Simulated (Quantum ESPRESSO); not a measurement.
# Phonon dispersion of CaO

Lime (CaO, space group Fm3̄m, No. 225), a = 4.704 Å. Frequencies computed with LDA in Quantum ESPRESSO by linear response on a 4 × 4 × 4 mesh of wavevectors (a plane-wave cutoff of 1143 eV and 8 × 8 × 8 k-points), at the computed lattice constants. The density of states beside it is slightly smoothed.

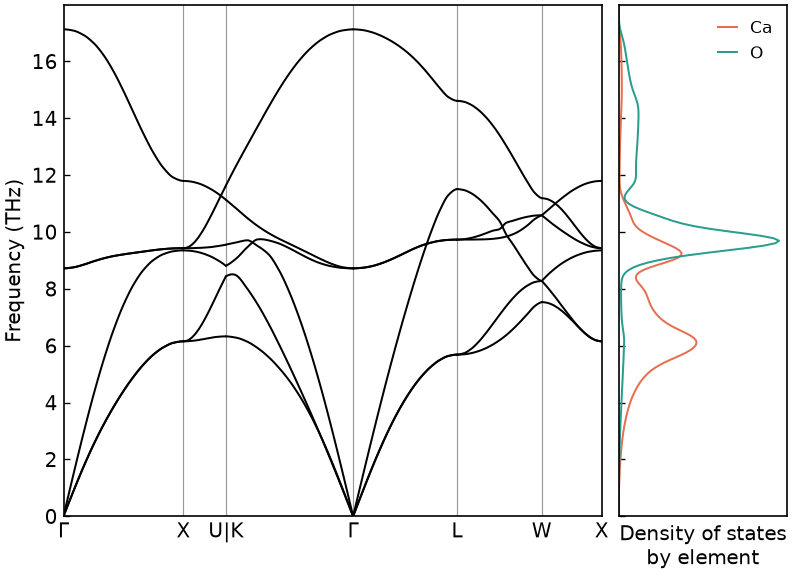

With two atoms in the primitive cell there are six branches, three of them acoustic. The top of the dispersion is 17.13 THz, reached at Γ. In the lowest 30 % of the frequency range Ca has 82 % of the density of states, in the highest quarter O has 86 %. Half of the modes lie below 9.35 THz, and the density of states is highest near 9.59 THz.

Measured cost of this study's runs, whether or not they are used above (LDA, CaO, 2 atoms, k-mesh 8×8×8, cutoff 84 Ry), on shared hosts:

| program | run | q-mesh | hardware | wall time |
| --- | --- | --- | --- | --- |
| Quantum ESPRESSO's pw.x | SCF | – | 4 MPI ranks of Arm Neoverse V1 | 6.7 s |
| Quantum ESPRESSO's ph.x | phonons by linear response | 4×4×4 | 4 MPI ranks of Arm Neoverse V1 | 33 min |
| Quantum ESPRESSO's matdyn.x | phonon dispersion | 4×4×4 | 1 thread of Arm Neoverse V1 | 0.49 s |

Each time is that of one step. Some steps read the files of earlier runs, which need not all be listed here.

[This study's Quantum ESPRESSO runs used version 7.5.]
